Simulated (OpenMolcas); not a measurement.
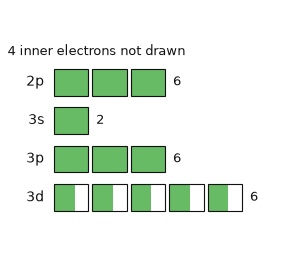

The outer shells of the leading configuration of the lowest level: a box for each of the 2l + 1 orbitals, shaded by the share of the shell that is filled, with the electron count at the right.

## Run report: Co³⁺, multiconfigurational calculation (part 1 of 2)

- system: Co³⁺, among 6 point charges of −2.2 e at 1.91 Å, octahedron (Oh), whose field is part of the energies.
- method: state-averaged CASSCF, active space 6 electrons in the shell 3d, basis ANO-RCC-VDZP, DKH2 scalar Hamiltonian, spin-orbit coupling by RASSI with atomic mean-field integrals (OpenMolcas)

## Input file
```
&GATEWAY
Coord
1

Co 0.0 0.0 0.0
Basis=ANO-RCC-VDZP
Group=XYZ
NoMove
AngMom=0.0 0.0 0.0
AMFI
XField
3 Angstrom 0
1.910000 0.000000 0.000000 -2.200000
0.000000 1.910000 0.000000 -2.200000
0.000000 0.000000 1.910000 -2.200000
&SEWARD
&RASSCF
FileOrb=start.orb
Symmetry=1
Spin=5
nActEl=6 0 0
Inactive=3 6
Ras2=5 0
CIRoot=5 5 1
SDav=5
CIMx=300
Iter=120 100
PrWF=0.3
OrbListing=Nothing
MaxOrb=0
>>> COPY $Project.JobIph JOB001
&RASSCF
FileOrb=start.orb
Symmetry=1
Spin=3
nActEl=6 0 0
Inactive=3 6
Ras2=5 0
CIRoot=45 45 1
SDav=45
CIMx=300
Iter=120 100
PrWF=0.3
OrbListing=Nothing
MaxOrb=0
>>> COPY $Project.JobIph JOB002
&RASSCF
FileOrb=start.orb
Symmetry=1
Spin=1
nActEl=6 0 0
Inactive=3 6
Ras2=5 0
CIRoot=50 50 1
SDav=50
CIMx=300
Iter=120 100
PrWF=0.3
OrbListing=Nothing
MaxOrb=0
>>> COPY $Project.JobIph JOB003
&RASSI
NrOfJobIphs=3 5 45 50
1 2 3 4 5
1 2 3 4 5 6 7 8 9 10 11 12 13 14 15 16 17 18 19 20 21 22 23 24 25 26 27
28 29 30 31 32 33 34 35 36 37 38 39 40 41 42 43 44 45
1 2 3 4 5 6 7 8 9 10 11 12 13 14 15 16 17 18 19 20 21 22 23 24 25 26 27
28 29 30 31 32 33 34 35 36 37 38 39 40 41 42 43 44 45 46 47 48 49 50
IphNames
JOB001
JOB002
JOB003
EJob
SpinOrbit
DIPRint=1.0
SOCoupling=1000.0
Subsets=2
Property=9
'ANGMOM' 1 'ANGMOM' 2 'ANGMOM' 3 'MLTPL  1' 1 'MLTPL  1' 2 'MLTPL  1' 3
'AMFI' 1 'AMFI' 2 'AMFI' 3
SOProperty=3
'ANGMOM' 1 'ANGMOM' 2 'ANGMOM' 3
```

The file start.orb holds starting orbitals from an earlier step. A driver script formed the levels outside the program, from RASSI's spin-orbit matrix and the active-space energies, averaged over the components of each term or state.

Hardware: 1 thread of Intel Xeon (Sapphire Rapids), 10 GiB of memory available, shared host.

Command:
```bash
OMP_NUM_THREADS=1 MOLCAS_MEM=1689 MOLCAS_PROJECT=a pymolcas a.inp > a.log  # once for each step of the input, in one work folder
```

## Output (extracts)
```
--- SEWARD ---
Basis set label: CO.ANO-RCC...5S4P2D1F.

      Electronic valence basis set:
      ------------------
      Associated Effective Charge  27.000000 au
      Associated Actual Charge     27.000000 au
      Nuclear Model: Point charge

      Shell  nPrim  nBasis  Cartesian Spherical Contaminant
         s      21       5        X
         p      15       4        X
         d      10       2                 X
         f       6       1                 X
                  Relativistic Douglas-Kroll-Hess integrals:
                    - DKH order of Hamiltonian: 2
                    - DKH order of Properties : 0
                  Atomic mean-field integrals
--- RASSCF ---
Wave function specifications:
      -----------------------------

      Number of closed shell electrons          18
      Number of electrons in active shells       6
      Max number of holes in RAS1 space          0
      Max nr of electrons in RAS3 space          0
      Number of inactive orbitals                9
      Number of active orbitals                  5
      Number of secondary orbitals              20
      Spin quantum number                      2.0
      State symmetry                             1
Orbital specifications:
      -----------------------

      Symmetry species                           1   2
                                                ag  au
      Frozen orbitals                            0   0
      Inactive orbitals                          3   6
      Active orbitals                            5   0
      RAS1 orbitals                              0   0
      RAS2 orbitals                              5   0
      RAS3 orbitals                              0   0
      Secondary orbitals                         7  13
      Deleted orbitals                           0   0
      Number of basis functions                 15  19
      Number of CSFs                             5
      Number of root(s) required                 5
      Iter CI   SX   CI       RASSCF       Energy    max ROT     max BLB   max BLB  Level Ln srch  Step   QN
          iter iter root      energy       change     param      element    value   shift minimum  type update
 Nr of preliminary CI iterations:   1
      Total energies have been shifted. Add                -1000.00 au
        1   1    5    0  -400.49366049    0.00E+00  -1.50E-01*   6  13 1  5.11E-01*  0.55   0.00    SX    NO
        2   1    5    0  -400.79840161   -3.05E-01*  2.27E-02    6  12 2  2.67E-01*  0.94   0.00    SX    NO
        3   1    5    0  -400.81952869   -2.11E-02* -1.17E-02    6  13 1  3.68E-02*  0.84   0.00    SX    NO
        4   1    5    0  -400.82087742   -1.35E-03*  1.52E-03    4  10 2  1.88E-02*  0.87   0.00    SX    NO
        5   1    4    0  -400.82099245   -1.15E-04* -1.09E-03    8  15 1  3.57E-03*  0.86   0.95    QN   YES
        6   1    4    0  -400.82100364   -1.12E-05* -3.70E-04    8  15 1  8.74E-04*  0.86   1.29    QN   YES
        7   1    4    0  -400.82100433   -6.94E-07* -2.74E-05    5  12 1 -8.05E-05   0.86   1.04    QN   YES
        8   1    3    0  -400.82100435   -1.36E-08*  1.75E-05    4  11 1 -3.37E-05   0.86   1.54    QN   YES
        9   1    3    0  -400.82100435   -2.25E-09   4.08E-07    6   9 2  3.25E-06   0.86   1.01    QN   YES
      Convergence after  9 iterations
       10   1    3    0  -400.82100435   -6.37E-12   4.08E-07    6   9 2  8.39E-07   0.86   1.01    QN   YES
      Natural orbitals and occupation numbers for root  1
      sym 1:   1.000000   2.000000   1.000000   1.000000   1.000000
      Natural orbitals and occupation numbers for root  2
      sym 1:   1.000000   1.000000   1.000000   2.000000   1.000000
      Natural orbitals and occupation numbers for root  3
      sym 1:   2.000000   1.000000   1.000000   1.000000   1.000000
::    RASSCF root number  1 Total energy:  -1400.83046222
::    RASSCF root number  2 Total energy:  -1400.83046222
::    RASSCF root number  3 Total energy:  -1400.83046222
::    RASSCF root number  4 Total energy:  -1400.80681754
::    RASSCF root number  5 Total energy:  -1400.80681754
--- RASSCF ---
Wave function specifications:
      -----------------------------

      Number of closed shell electrons          18
      Number of electrons in active shells       6
      Max number of holes in RAS1 space          0
      Max nr of electrons in RAS3 space          0
      Number of inactive orbitals                9
      Number of active orbitals                  5
      Number of secondary orbitals              20
      Spin quantum number                      1.0
      State symmetry                             1
Orbital specifications:
      -----------------------

      Symmetry species                           1   2
                                                ag  au
      Frozen orbitals                            0   0
      Inactive orbitals                          3   6
      Active orbitals                            5   0
      RAS1 orbitals                              0   0
      RAS2 orbitals                              5   0
      RAS3 orbitals                              0   0
      Secondary orbitals                         7  13
      Deleted orbitals                           0   0
      Number of basis functions                 15  19
      Number of CSFs                            45
      Number of root(s) required                45
      Iter CI   SX   CI       RASSCF       Energy    max ROT     max BLB   max BLB  Level Ln srch  Step   QN
          iter iter root      energy       change     param      element    value   shift minimum  type update
 Nr of preliminary CI iterations:   1
      Total energies have been shifted. Add                -1000.00 au
        1   1    3    0  -400.64202696    0.00E+00   7.04E-03    8  15 1 -2.19E-02*  0.86   0.00    SX    NO
        2   1    5    0  -400.64277678   -7.50E-04* -1.11E-03    4  10 2 -1.45E-02*  0.84   0.00    SX    NO
        3   1    4    0  -400.64284240   -6.56E-05* -6.06E-04    4  11 1 -1.76E-03*  0.84   0.00    SX    NO
        4   1    4    0  -400.64284858   -6.18E-06* -9.41E-05    4  10 2 -1.24E-03*  0.84   0.00    SX    NO
        5   1    4    0  -400.64284919   -6.07E-07*  7.31E-05    4  11 1 -1.69E-04*  0.84   1.19    QN   YES
        6   1    3    0  -400.64284926   -6.93E-08*  3.59E-06    8  15 1  1.16E-05   0.84   0.99    QN   YES
        7   1    3    0  -400.64284926   -1.45E-10  -2.07E-06    8  15 1  3.98E-06   0.84   1.54    QN   YES
      Convergence after  7 iterations
        8   1    3    0  -400.64284926   -2.57E-11  -2.07E-06    4   7 2 -4.66E-07   0.84   1.54    QN   YES
      Natural orbitals and occupation numbers for root  1
      sym 1:   1.837002   1.670212   0.845191   1.263221   0.384373
      Natural orbitals and occupation numbers for root  2
      sym 1:   1.837001   1.670587   0.845647   1.262829   0.383936
      Natural orbitals and occupation numbers for root  3
      sym 1:   1.103763   1.046140   0.190281   1.829649   1.830167
::    RASSCF root number  1 Total energy:  -1400.72325080
::    RASSCF root number  2 Total energy:  -1400.72325080
::    RASSCF root number  3 Total energy:  -1400.72325080
::    RASSCF root number  4 Total energy:  -1400.71498596
::    RASSCF root number  5 Total energy:  -1400.71498596
::    RASSCF root number  6 Total energy:  -1400.71498596
::    RASSCF root number  7 Total energy:  -1400.70751663
::    RASSCF root number  8 Total energy:  -1400.70751663
::    RASSCF root number  9 Total energy:  -1400.70751663
::    RASSCF root number 10 Total energy:  -1400.69968509
::    RASSCF root number 11 Total energy:  -1400.69968509
::    RASSCF root number 12 Total energy:  -1400.69326359
::    RASSCF root number 13 Total energy:  -1400.69326359
::    RASSCF root number 14 Total energy:  -1400.69326359
::    RASSCF root number 15 Total energy:  -1400.69040835
::    RASSCF root number 16 Total energy:  -1400.69040835
::    RASSCF root number 17 Total energy:  -1400.69040835
::    RASSCF root number 18 Total energy:  -1400.68098160
::    RASSCF root number 19 Total energy:  -1400.67988451
::    RASSCF root number 20 Total energy:  -1400.67988451
::    RASSCF root number 21 Total energy:  -1400.67988451
::    RASSCF root number 22 Total energy:  -1400.67903516
::    RASSCF root number 23 Total energy:  -1400.67903516
::    RASSCF root number 24 Total energy:  -1400.67903516
::    RASSCF root number 25 Total energy:  -1400.67139466
::    RASSCF root number 26 Total energy:  -1400.67139466
::    RASSCF root number 27 Total energy:  -1400.66241283
::    RASSCF root number 28 Total energy:  -1400.65800199
::    RASSCF root number 29 Total energy:  -1400.65800199
::    RASSCF root number 30 Total energy:  -1400.65800199
--- RASSCF ---
Wave function specifications:
      -----------------------------

      Number of closed shell electrons          18
      Number of electrons in active shells       6
      Max number of holes in RAS1 space          0
      Max nr of electrons in RAS3 space          0
      Number of inactive orbitals                9
      Number of active orbitals                  5
      Number of secondary orbitals              20
      Spin quantum number                      0.0
      State symmetry                             1
Orbital specifications:
      -----------------------

      Symmetry species                           1   2
                                                ag  au
      Frozen orbitals                            0   0
      Inactive orbitals                          3   6
      Active orbitals                            5   0
      RAS1 orbitals                              0   0
      RAS2 orbitals                              5   0
      RAS3 orbitals                              0   0
      Secondary orbitals                         7  13
      Deleted orbitals                           0   0
      Number of basis functions                 15  19
      Number of CSFs                            50
      Number of root(s) required                50
      Iter CI   SX   CI       RASSCF       Energy    max ROT     max BLB   max BLB  Level Ln srch  Step   QN
          iter iter root      energy       change     param      element    value   shift minimum  type update
 Nr of preliminary CI iterations:   1
      Total energies have been shifted. Add                -1000.00 au
        1   1    3    0  -400.55418214    0.00E+00   2.96E-03    7  12 1 -8.59E-03*  0.84   0.00    SX    NO
        2   1    5    0  -400.55436857   -1.86E-04*  5.54E-04    4  10 2 -7.23E-03*  0.83   0.00    SX    NO
        3   1    4    0  -400.55438505   -1.65E-05* -2.58E-04    7  12 1 -7.47E-04*  0.83   0.00    SX    NO
        4   1    4    0  -400.55438659   -1.54E-06*  4.74E-05    4  10 2 -6.24E-04*  0.83   0.00    SX    NO
        5   1    4    0  -400.55438674   -1.49E-07* -2.86E-05    7  12 1 -7.05E-05   0.83   1.14    QN   YES
        6   1    3    0  -400.55438675   -1.65E-08* -1.16E-06    4   7 2  3.25E-06   0.83   1.02    QN   YES
        7   1    2    0  -400.55438675   -2.98E-11   5.00E-07    6  13 1  1.12E-06   0.83   1.58    QN   YES
      Convergence after  7 iterations
        8   1    2    0  -400.55438675   -3.87E-12   5.00E-07    6  13 1  2.14E-07   0.83   1.58    QN   YES
      Natural orbitals and occupation numbers for root  1
      sym 1:   1.905235   0.142147   0.142147   1.905235   1.905235
      Natural orbitals and occupation numbers for root  2
      sym 1:   1.936896   1.107994   0.900587   1.829153   0.225370
      Natural orbitals and occupation numbers for root  3
      sym 1:   1.277400   0.743839   0.382061   1.934901   1.661799
::    RASSCF root number  1 Total energy:  -1400.68170603
::    RASSCF root number  2 Total energy:  -1400.66894155
::    RASSCF root number  3 Total energy:  -1400.66894155
::    RASSCF root number  4 Total energy:  -1400.66894155
::    RASSCF root number  5 Total energy:  -1400.65643558
::    RASSCF root number  6 Total energy:  -1400.65643558
::    RASSCF root number  7 Total energy:  -1400.65643558
::    RASSCF root number  8 Total energy:  -1400.64705707
::    RASSCF root number  9 Total energy:  -1400.64705707
::    RASSCF root number 10 Total energy:  -1400.64326274
::    RASSCF root number 11 Total energy:  -1400.63971372
::    RASSCF root number 12 Total energy:  -1400.63905977
::    RASSCF root number 13 Total energy:  -1400.63905977
::    RASSCF root number 14 Total energy:  -1400.63905977
::    RASSCF root number 15 Total energy:  -1400.63727903
::    RASSCF root number 16 Total energy:  -1400.63727903
::    RASSCF root number 17 Total energy:  -1400.63727903
::    RASSCF root number 18 Total energy:  -1400.62783186
::    RASSCF root number 19 Total energy:  -1400.62783186
::    RASSCF root number 20 Total energy:  -1400.62059274
::    RASSCF root number 21 Total energy:  -1400.62059274
::    RASSCF root number 22 Total energy:  -1400.62059274
::    RASSCF root number 23 Total energy:  -1400.60000625
::    RASSCF root number 24 Total energy:  -1400.59991244
::    RASSCF root number 25 Total energy:  -1400.59991244
::    RASSCF root number 26 Total energy:  -1400.59991244
::    RASSCF root number 27 Total energy:  -1400.57950576
::    RASSCF root number 28 Total energy:  -1400.57950576
::    RASSCF root number 29 Total energy:  -1400.55912871
::    RASSCF root number 30 Total energy:  -1400.55423585
```

(Continued in part 2.) Outcome of the run: converged.

Time and hardware: the OpenMolcas run behind this took 32 s of wall time on one thread of Intel Xeon Platinum 8488C (Sapphire Rapids). The machine was shared with other jobs, which can slow a run.
